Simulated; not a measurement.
# BHO (singlet): from Hartree-Fock to the top rungs at distance B1–O2 = 3.430 Å, 6-31G

Aim: climb from Hartree-Fock through coupled cluster and multireference methods for BHO (singlet) at one geometry and basis, and see what each rung misses.

Computed with an electronic-structure code, Gaussian basis. Level: 6-31G, core rule «outside noble gas», up to 2 orbitals frozen.

Plan: UHF; CCSD(T) on RHF; CCSD(T) on UHF; BCCD(T) on RHF; CISD; CCSDT(Q) on RHF; CCSDT(Q) on UHF; CISDTQ; CCSDTQ on RHF; CASSCF and MRCISD+Q, 2 electrons in 2 orbitals; CASSCF and NEVPT2, 2 electrons in 2 orbitals; CASSCF and MRCISD+Q, 10 electrons in 9 orbitals; CASSCF and NEVPT2, 10 electrons in 9 orbitals; Full CI.

24 further runs of the same task are left out: 8 for a known fault of the program, 13 that didn't finish, 3 set aside as unsound or not needed. Runs told in other sessions of the task aren't counted.

## 1. What is computed

The geometry derives from a PBE0/def2-TZVP stationary point (not a proven minimum). One bond is set to the value named and the two fragments are kept rigid.

3 atoms, charge 0, spin multiplicity 1.

Atoms are counted from 1 here; the program's logs count them from 0.

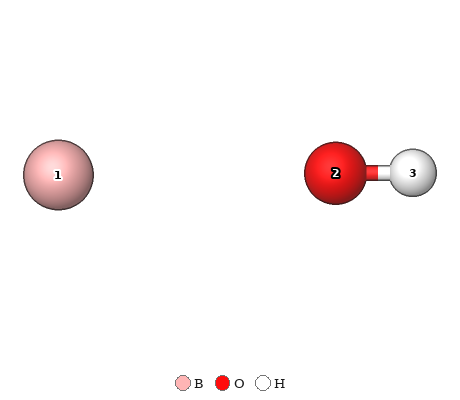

The structure; boron pink, oxygen red, hydrogen white; atoms are numbered from 1 in the order of the file.

In the tables R marks a restricted determinant and U an unrestricted one; 'pair' is the active space of 2 electrons in 2 orbitals; 'valence' is the active space of 10 electrons in 9 orbitals; energies count from the table's Hartree-Fock row.

## 2. UHF

in.yaml

```yaml
crystal:
  periodic: [false, false, false]
  atoms:
    - {symbol: B, position_ang: [0.000000, 0.000000, 2.604078]}
    - {symbol: O, position_ang: [0.000000, 0.000000, -0.825922]}
    - {symbol: H, position_ang: [0.000000, 0.000000, -1.778157]}
basis:
  gaussian: {orbitals: 6-31G}
magnetization: {spin_polarized: true, initial_magnetization: 0}
hamiltonian: {xc: hf}
output: {orbitals: {seedname: orbitals}}
```

Command:

```console
> dft run in.yaml --threads 1 --pin off --events-out ev --progress --plain --max-ram 2393MiB
```

Log:

```text
Functional definition: HF
  name "HF"
  cite "Fock, Z. Phys. 61, 126 (1930) doi:10.1007/BF01340294"
  parent pbe
  exchange = exact_x
  correlation = 0
233 factors; integrals over basis functions are off by at most 4.2e-4 eV
mean field evaluation 1: about -2709.1946 eV, gradient 3.4e1 eV
mean field evaluation 2: about -2709.1949 eV, gradient 3.4e1 eV
mean field evaluation 4: about -2712.5396 eV, gradient 1.4e1 eV
mean field evaluation 8: about -2713.7512 eV, gradient 6.7e-1 eV
mean field evaluation 16: about -2713.7583 eV, gradient 1.4e-3 eV
mean field evaluation 32: about -2717.9812 eV, gradient 9.3e-6 eV
mean field evaluation 64: about -2717.9790 eV, gradient 4.9e-2 eV
mean field evaluation 96: about -2717.9780 eV, gradient 1.4e-1 eV
mean field evaluation 128: about -2717.9730 eV, gradient 7.4e-2 eV
mean field evaluation 160: about -2717.5129 eV, gradient 6.2e0 eV
mean field evaluation 192: about -2717.9697 eV, gradient 4.5e-1 eV
mean field evaluation 224: about -2712.5391 eV, gradient 1.3e0 eV
mean field evaluation 256: about -2713.7583 eV, gradient 2.9e-3 eV
mean field -2717.98119460 eV, -99.8839665876 hartree, gradient 4.7e-6 eV, S^2 1.004253; 7 other end points of the search recorded, 0 dependent functions left out
reference -2717.98119460 eV, -99.8839665876 hartree; 7, 7 occupied and 13, 13 virtual orbitals, 233 factors
Total energy: -2717.98119460 eV, -99.8839665876 hartree
```

Wall time 0.39 s (1 thread of Intel Xeon at 2.60GHz, shared host).

From the report: ⟨S²⟩ of the determinant 1.004 (pure singlet: 0.00). The determinant of HF (⟨S²⟩ 1.00) is far from a pure spin state, so its energy mixes those of several spin states; that is harmless only where they are near-degenerate.

The unrestricted solution breaks the spin symmetry, so the restricted determinant is unstable here.

## 3. CCSD(T) on RHF

in.yaml: that of step 2 with these lines changed.

```diff
@@ -8,4 +8,3 @@
   gaussian: {orbitals: 6-31G}
-magnetization: {spin_polarized: true, initial_magnetization: 0}
-hamiltonian: {xc: hf}
-output: {orbitals: {seedname: orbitals}}
+magnetization: {spin_polarized: false}
+correlation: {method: ccsd_t, electrons: outside_noble_gas}
```

Same command.

Log, shortened:

```text
Functional definition: HF
  name "HF"
  cite "Fock, Z. Phys. 61, 126 (1930) doi:10.1007/BF01340294"
  parent pbe
[...]
233 factors; integrals over basis functions are off by at most 4.2e-4 eV
[...]
mean field -2713.81118647 eV, -99.7307216156 hartree, gradient 4.2e-6 eV, S^2 0.000000; 7 other end points of the search recorded, 0 dependent functions left out; unrestricted orbitals would lower it
determinant -2713.81118647 eV, -99.7307216156 hartree, with singles and doubles -2719.67294252 eV, -99.9461371771 hartree
determinant -2713.75832973 eV, -99.7287791661 hartree, with singles and doubles -2719.44504903 eV, -99.9377622457 hartree
determinant -2713.81118647 eV, -99.7307216156 hartree, with singles and doubles -2721.26325585 eV, -100.0045801139 hartree
determinant -2713.75832973 eV, -99.7287791661 hartree, with singles and doubles -2719.36311617 eV, -99.9347512686 hartree
[...]
determinant -2703.05347654 eV, -99.3353830675 hartree, with no singles and doubles
[...]
unrestricted determinant -2717.98119458 eV, -99.8839665871 hartree, S^2 1.0043
2 core orbitals not correlated: weight in the atoms' cores, before any rotation towards them, 1.000 or more for the frozen orbitals, at most 0.000 for the correlated occupied ones
reference -2713.81118647 eV, -99.7307216156 hartree; 5, 5 occupied and 13, 13 virtual orbitals, 233 factors
second order -5.64767902 eV of doubles, -0.00000000 eV of singles
cycle   1  -4.90941500 eV  change   -1.9e-1 eV  update   2.7e-1
[...]
cycle  71  -7.45206878 eV  change   -3.0e-7 eV  update   1.8e-6
perturbative correction -11.96879988 eV, -0.4398452829 hartree
WARN: the results are in doubt because among natural orbitals full CI differs from the method by +5.780 eV
Total energy: -2733.23205514 eV, -100.4444253751 hartree
In doubt: among natural orbitals full CI differs from the method by +5.780 eV
```

Wall time 1.1 s (1 thread of Intel Xeon at 2.60GHz, shared host).

From the report: correlation -19.4209 eV; T1 0.288; largest double amplitude 1.56. The program marks this result as in doubt; its last lines say why.

## 4. CCSD(T) on UHF

in.yaml: that of step 3 with these lines changed.

```diff
@@ -8,3 +8,3 @@
   gaussian: {orbitals: 6-31G}
-magnetization: {spin_polarized: false}
+magnetization: {spin_polarized: true, initial_magnetization: 0}
 correlation: {method: ccsd_t, electrons: outside_noble_gas}
```

Launched as before.

Log, shortened:

```text
Functional definition: HF
  name "HF"
  cite "Fock, Z. Phys. 61, 126 (1930) doi:10.1007/BF01340294"
  parent pbe
[...]
233 factors; integrals over basis functions are off by at most 4.2e-4 eV
[...]
mean field -2717.98119460 eV, -99.8839665876 hartree, gradient 2.8e-6 eV, S^2 1.004253; 18 other end points of the search recorded, 0 dependent functions left out
determinant -2717.98119460 eV, -99.8839665876 hartree, with singles and doubles -2721.76884133 eV, -100.0231600375 hartree
determinant -2717.97242011 eV, -99.8836441313 hartree, with singles and doubles -2721.75870216 eV, -100.0227874302 hartree
determinant -2717.86450093 eV, -99.8796781746 hartree, with singles and doubles -2721.65708574 eV, -100.0190530955 hartree
determinant -2713.75832973 eV, -99.7287791661 hartree, with singles and doubles -2719.43606474 eV, -99.9374320793 hartree
determinant -2717.98119460 eV, -99.8839665876 hartree, with singles and doubles -2721.76939906 eV, -100.0231805340 hartree
determinant -2717.97242011 eV, -99.8836441313 hartree, with singles and doubles -2721.75905295 eV, -100.0228003214 hartree
determinant -2717.86450093 eV, -99.8796781746 hartree, with singles and doubles -2721.65734676 eV, -100.0190626879 hartree
2 core orbitals not correlated: weight in the atoms' cores, before any rotation towards them, 1.000 or more for the frozen orbitals, at most 0.000 for the correlated occupied ones
reference -2717.98119460 eV, -99.8839665876 hartree; 5, 5 occupied and 13, 13 virtual orbitals, 233 factors
second order -3.01174379 eV of doubles, -0.00000000 eV of singles
cycle   1  -3.78819851 eV  change    6.0e-6 eV  update   5.9e-6
perturbative correction -0.02467469 eV, -0.0009067782 hartree
Total energy: -2721.79406780 eV, -100.0240870934 hartree
```

It took 1.6 s on 1 thread of Intel Xeon at 2.60GHz, shared host.

From the report: ⟨S²⟩ of the determinant 1.004 (pure singlet: 0.00); correlation -3.8129 eV; T1 0.007; largest double amplitude 0.15. The determinant of CCSD(T) (⟨S²⟩ 1.00) is far from a pure spin state, so its energy mixes those of several spin states; high orders of coupled cluster remove much of that, low ones don't.

## 5. BCCD(T) on RHF

in.yaml: that of step 4 with these lines changed.

```diff
@@ -8,3 +8,3 @@
   gaussian: {orbitals: 6-31G}
-magnetization: {spin_polarized: true, initial_magnetization: 0}
-correlation: {method: ccsd_t, electrons: outside_noble_gas}
+magnetization: {spin_polarized: false}
+correlation: {method: bccd_t, electrons: outside_noble_gas}
```

Launched as before.

Log, shortened:

```text
Functional definition: HF
  name "HF"
  cite "Fock, Z. Phys. 61, 126 (1930) doi:10.1007/BF01340294"
  parent pbe
[...]
233 factors; integrals over basis functions are off by at most 4.2e-4 eV
[...]
mean field -2713.81118647 eV, -99.7307216156 hartree, gradient 4.2e-6 eV, S^2 0.000000; 7 other end points of the search recorded, 0 dependent functions left out; unrestricted orbitals would lower it
determinant -2713.81118647 eV, -99.7307216156 hartree, with singles and doubles -2719.67294252 eV, -99.9461371771 hartree
determinant -2713.75832973 eV, -99.7287791661 hartree, with singles and doubles -2719.44504903 eV, -99.9377622457 hartree
determinant -2713.81118647 eV, -99.7307216156 hartree, with singles and doubles -2721.26325585 eV, -100.0045801139 hartree
determinant -2713.75832973 eV, -99.7287791661 hartree, with singles and doubles -2719.36311617 eV, -99.9347512686 hartree
[...]
determinant -2703.05347654 eV, -99.3353830675 hartree, with no singles and doubles
[...]
unrestricted determinant -2717.98119458 eV, -99.8839665871 hartree, S^2 1.0043
2 core orbitals not correlated: weight in the atoms' cores, before any rotation towards them, 1.000 or more for the frozen orbitals, at most 0.000 for the correlated occupied ones
reference -2713.81118647 eV, -99.7307216156 hartree; 5, 5 occupied and 13, 13 virtual orbitals, 233 factors
second order -5.64767902 eV of doubles, -0.00000000 eV of singles
cycle   1  -1.19841155 eV  change     6.3e0 eV  update    1.2e0
[...]
cycle  22  -7.57384687 eV  change    8.3e-6 eV  update   7.9e-7
perturbative correction -0.65448909 eV, -0.0240520305 hartree
WARN: these amplitudes may be one of several solutions (largest doubles amplitude 0.83, level shift 7.69 eV)
Total energy: -2722.03952243 eV, -100.0331073847 hartree
```

It took 1.2 s on 1 thread of Intel Xeon at 2.60GHz, shared host.

From the report: correlation -8.2283 eV; largest double amplitude 0.83. The report flags that the cluster equations may have other roots.

## 6. CISD

in.yaml: that of step 5 with these lines changed.

```diff
@@ -8,3 +8,2 @@
   gaussian: {orbitals: 6-31G}
-magnetization: {spin_polarized: false}
-correlation: {method: bccd_t, electrons: outside_noble_gas}
+correlation: {active_space: {ras: {orbitals: [5, 0, 13], electrons: 10, max_holes: 2, max_particles: 2}, fixed_orbitals: true}}
```

Same command.

Log:

```text
Functional definition: HF
  name "HF"
  cite "Fock, Z. Phys. 61, 126 (1930) doi:10.1007/BF01340294"
  parent pbe
  exchange = exact_x
  correlation = 0
233 factors; integrals over basis functions are off by at most 4.2e-4 eV
mean field evaluation 1: about -2709.1946 eV, gradient 4.7e1 eV
mean field evaluation 2: about -2709.1949 eV, gradient 4.7e1 eV
mean field evaluation 4: about -2712.5396 eV, gradient 2.0e1 eV
mean field evaluation 8: about -2713.7511 eV, gradient 9.5e-1 eV
mean field evaluation 16: about -2713.7583 eV, gradient 2.0e-3 eV
mean field evaluation 32: about -2713.5768 eV, gradient 3.5e0 eV
mean field evaluation 64: about -2713.7805 eV, gradient 2.5e0 eV
mean field -2713.81118647 eV, -99.7307216156 hartree, gradient 4.2e-6 eV, S^2 0.000000; 4 other end points of the search recorded, 0 dependent functions left out
reference -2713.81118647 eV, -99.7307216156 hartree; 7, 7 occupied and 13, 13 virtual orbitals, 233 factors
state -2719.55244380 eV, -99.9417089309 hartree
Total energy: -2719.55244380 eV, -99.9417089309 hartree
```

It took 0.48 s on 1 thread of Intel Xeon at 2.60GHz, shared host.

From the report: 1,764 determinants.

## 7. CCSDT(Q) on RHF

in.yaml: that of step 6 with these lines changed.

```diff
@@ -8,2 +8,3 @@
   gaussian: {orbitals: 6-31G}
-correlation: {active_space: {ras: {orbitals: [5, 0, 13], electrons: 10, max_holes: 2, max_particles: 2}, fixed_orbitals: true}}
+magnetization: {spin_polarized: false}
+correlation: {method: ccsdt_q, electrons: outside_noble_gas}
```

Launched as before.

Log, shortened:

```text
Functional definition: HF
  name "HF"
  cite "Fock, Z. Phys. 61, 126 (1930) doi:10.1007/BF01340294"
  parent pbe
[...]
374 factors; integrals over basis functions are off by at most 5.4e-8 eV
[...]
mean field -2713.81120516 eV, -99.7307223022 hartree, gradient 4.2e-6 eV, S^2 0.000000; 6 other end points of the search recorded, 0 dependent functions left out; unrestricted orbitals would lower it
determinant -2713.81120516 eV, -99.7307223022 hartree, with singles and doubles -2719.67295857 eV, -99.9461377667 hartree
determinant -2713.75835226 eV, -99.7287799942 hartree, with singles and doubles -2719.44513154 eV, -99.9377652780 hartree
determinant -2713.81120516 eV, -99.7307223022 hartree, with singles and doubles -2721.26330360 eV, -100.0045818690 hartree
determinant -2713.75835226 eV, -99.7287799942 hartree, with singles and doubles -2719.36320193 eV, -99.9347544202 hartree
[...]
determinant -2703.05347660 eV, -99.3353830695 hartree, with no singles and doubles
[...]
unrestricted determinant -2717.98120409 eV, -99.8839669366 hartree, S^2 1.0043
2 core orbitals not correlated: weight in the atoms' cores, before any rotation towards them, 1.000 or more for the frozen orbitals, at most 0.000 for the correlated occupied ones
reference -2713.81120516 eV, -99.7307223022 hartree; 5, 5 occupied and 13, 13 virtual orbitals, 374 factors
second order -5.64776839 eV of doubles, -0.00000000 eV of singles
cycle   1  -4.90946934 eV  change   -1.9e-1 eV  update   2.8e-1
[...]
cycle  74  -7.96985254 eV  change    5.7e-8 eV  update   2.3e-7
perturbative correction -0.04637481 eV, -0.0017042427 hartree
WARN: these amplitudes may be one of several solutions (largest doubles amplitude 1.85, level shift 15.37 eV)
Total energy: -2721.82743250 eV, -100.0253132234 hartree
```

Run time: 3 s. Hardware: 1 thread of Intel Xeon at 2.60GHz, shared host.

From the report: correlation -8.0162 eV; T1 0.311; largest double amplitude 1.85. The report flags that the cluster equations may have other roots.

## 8. CCSDT(Q) on UHF

in.yaml: that of step 7 with these lines changed.

```diff
@@ -8,3 +8,3 @@
   gaussian: {orbitals: 6-31G}
-magnetization: {spin_polarized: false}
+magnetization: {spin_polarized: true, initial_magnetization: 0}
 correlation: {method: ccsdt_q, electrons: outside_noble_gas}
```

Launched as before.

Log, shortened:

```text
Functional definition: HF
  name "HF"
  cite "Fock, Z. Phys. 61, 126 (1930) doi:10.1007/BF01340294"
  parent pbe
[...]
374 factors; integrals over basis functions are off by at most 5.4e-8 eV
[...]
mean field -2717.98120410 eV, -99.8839669368 hartree, gradient 2.3e-6 eV, S^2 1.004253; 18 other end points of the search recorded, 0 dependent functions left out
determinant -2717.98120410 eV, -99.8839669368 hartree, with singles and doubles -2721.76889890 eV, -100.0231621535 hartree
determinant -2717.97243120 eV, -99.8836445387 hartree, with singles and doubles -2721.75876146 eV, -100.0227896092 hartree
determinant -2717.86453068 eV, -99.8796792678 hartree, with singles and doubles -2721.65716307 eV, -100.0190559372 hartree
determinant -2713.75835226 eV, -99.7287799942 hartree, with singles and doubles -2719.43614755 eV, -99.9374351224 hartree
determinant -2717.98120410 eV, -99.8839669368 hartree, with singles and doubles -2721.76945700 eV, -100.0231826631 hartree
determinant -2717.97243120 eV, -99.8836445387 hartree, with singles and doubles -2721.75911241 eV, -100.0228025063 hartree
determinant -2717.86453068 eV, -99.8796792678 hartree, with singles and doubles -2721.65742423 eV, -100.0190655346 hartree
2 core orbitals not correlated: weight in the atoms' cores, before any rotation towards them, 1.000 or more for the frozen orbitals, at most 0.000 for the correlated occupied ones
reference -2717.98120410 eV, -99.8839669368 hartree; 5, 5 occupied and 13, 13 virtual orbitals, 374 factors
second order -3.01182417 eV of doubles, -0.00000000 eV of singles
cycle   1  -3.45196678 eV  change   -4.4e-1 eV  update   6.8e-2
[...]
cycle 131  -3.82213177 eV  change    3.5e-7 eV  update   9.7e-7
perturbative correction -0.00695638 eV, -0.0002556421 hartree
Total energy: -2721.81029225 eV, -100.0246833309 hartree
```

Wall time 12 s (1 thread of Intel Xeon at 2.60GHz, shared host).

From the report: ⟨S²⟩ of the determinant 1.004 (pure singlet: 0.00); correlation -3.8291 eV; T1 0.009; largest double amplitude 0.18. The determinant of CCSDT(Q) (⟨S²⟩ 1.00) is far from a pure spin state, so its energy mixes those of several spin states; high orders of coupled cluster remove much of that, low ones don't.

## 9. CISDTQ

in.yaml: that of step 8 with these lines changed.

```diff
@@ -8,3 +8,2 @@
   gaussian: {orbitals: 6-31G}
-magnetization: {spin_polarized: true, initial_magnetization: 0}
-correlation: {method: ccsdt_q, electrons: outside_noble_gas}
+correlation: {active_space: {ras: {orbitals: [5, 0, 13], electrons: 10, max_holes: 4, max_particles: 4}, fixed_orbitals: true}}
```

The command is unchanged.

Log:

```text
Functional definition: HF
  name "HF"
  cite "Fock, Z. Phys. 61, 126 (1930) doi:10.1007/BF01340294"
  parent pbe
  exchange = exact_x
  correlation = 0
233 factors; integrals over basis functions are off by at most 4.2e-4 eV
mean field evaluation 1: about -2709.1946 eV, gradient 4.7e1 eV
mean field evaluation 2: about -2709.1949 eV, gradient 4.7e1 eV
mean field evaluation 4: about -2712.5396 eV, gradient 2.0e1 eV
mean field evaluation 8: about -2713.7511 eV, gradient 9.5e-1 eV
mean field evaluation 16: about -2713.7583 eV, gradient 2.0e-3 eV
mean field evaluation 32: about -2713.5768 eV, gradient 3.5e0 eV
mean field evaluation 64: about -2713.7805 eV, gradient 2.5e0 eV
mean field -2713.81118647 eV, -99.7307216156 hartree, gradient 4.2e-6 eV, S^2 0.000000; 4 other end points of the search recorded, 0 dependent functions left out
reference -2713.81118647 eV, -99.7307216156 hartree; 7, 7 occupied and 13, 13 virtual orbitals, 233 factors
state -2721.62226419 eV, -100.0177734270 hartree
Total energy: -2721.62226419 eV, -100.0177734270 hartree
```

It took 6.5 s on 1 thread of Intel Xeon at 2.60GHz, shared host.

From the report: 276,306 determinants.

## 10. CCSDTQ on RHF

in.yaml: that of step 9 with these lines changed.

```diff
@@ -8,2 +8,3 @@
   gaussian: {orbitals: 6-31G}
-correlation: {active_space: {ras: {orbitals: [5, 0, 13], electrons: 10, max_holes: 4, max_particles: 4}, fixed_orbitals: true}}
+magnetization: {spin_polarized: false}
+correlation: {method: ccsdtq, electrons: outside_noble_gas}
```

The command is unchanged.

Log, shortened:

```text
Functional definition: HF
  name "HF"
  cite "Fock, Z. Phys. 61, 126 (1930) doi:10.1007/BF01340294"
  parent pbe
[...]
374 factors; integrals over basis functions are off by at most 5.4e-8 eV
[...]
mean field -2713.81120516 eV, -99.7307223022 hartree, gradient 4.2e-6 eV, S^2 0.000000; 6 other end points of the search recorded, 0 dependent functions left out; unrestricted orbitals would lower it
determinant -2713.81120516 eV, -99.7307223022 hartree, with singles and doubles -2719.67295857 eV, -99.9461377667 hartree
determinant -2713.75835226 eV, -99.7287799942 hartree, with singles and doubles -2719.44513154 eV, -99.9377652780 hartree
determinant -2713.81120516 eV, -99.7307223022 hartree, with singles and doubles -2721.26330360 eV, -100.0045818690 hartree
determinant -2713.75835226 eV, -99.7287799942 hartree, with singles and doubles -2719.36320193 eV, -99.9347544202 hartree
[...]
determinant -2703.05347660 eV, -99.3353830695 hartree, with no singles and doubles
[...]
unrestricted determinant -2717.98120409 eV, -99.8839669366 hartree, S^2 1.0043
2 core orbitals not correlated: weight in the atoms' cores, before any rotation towards them, 1.000 or more for the frozen orbitals, at most 0.000 for the correlated occupied ones
reference -2713.81120516 eV, -99.7307223022 hartree; 5, 5 occupied and 13, 13 virtual orbitals, 374 factors
second order -5.64776839 eV of doubles, -0.00000000 eV of singles
cycle   1  -4.90946932 eV  change   -1.9e-1 eV  update   2.8e-1
[...]
cycle 134  -7.99692174 eV  change    2.9e-8 eV  update   1.7e-7
WARN: these amplitudes may be one of several solutions (largest doubles amplitude 1.75, level shift 21.74 eV)
Total energy: -2721.80812690 eV, -100.0246037557 hartree
```

Run time: 68 s. Hardware: 1 thread of Intel Xeon at 2.60GHz, shared host; peak memory 0.25 GiB.

From the report: correlation -7.9969 eV; T1 0.304; largest double amplitude 1.75. The report flags that the cluster equations may have other roots.

[end of part 1 of 2]
